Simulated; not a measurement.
# How the atoms sit in LiBr

LiBr (space group Fm3̄m, No. 225); a = 5.511 Å. This is the relaxed structure, by PBE.

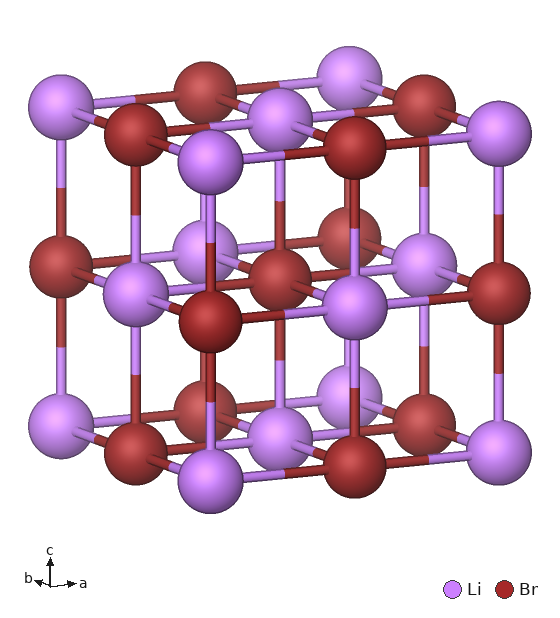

The picture shows more atoms than one cell owns: a corner is shared by eight cells, an edge by four and a face by two. That gives:

| element | place | drawn | share of each | atoms |
| --- | --- | --- | --- | --- |
| Li | at a corner | 8 | 1/8 | 1 |
| Li | on a face | 6 | 1/2 | 3 |
| Br | on an edge | 12 | 1/4 | 3 |
| Br | inside | 1 | 1 | 1 |

So the cell holds 4 Li and 4 Br, which is four formula units of LiBr.

Its volume is 167.40 Å³ and the atoms in it weigh 347.38 u, so the density is 347.38 × 1.6605 / 167.40 = 3.45 g/cm³.

Run time: 0.6 s on 4 threads of Intel Xeon 6975P-C (Granite Rapids), shared host (cell relaxation, PBE, LiBr, 2 atoms, k-mesh 6×6×6, cutoff 420 eV).
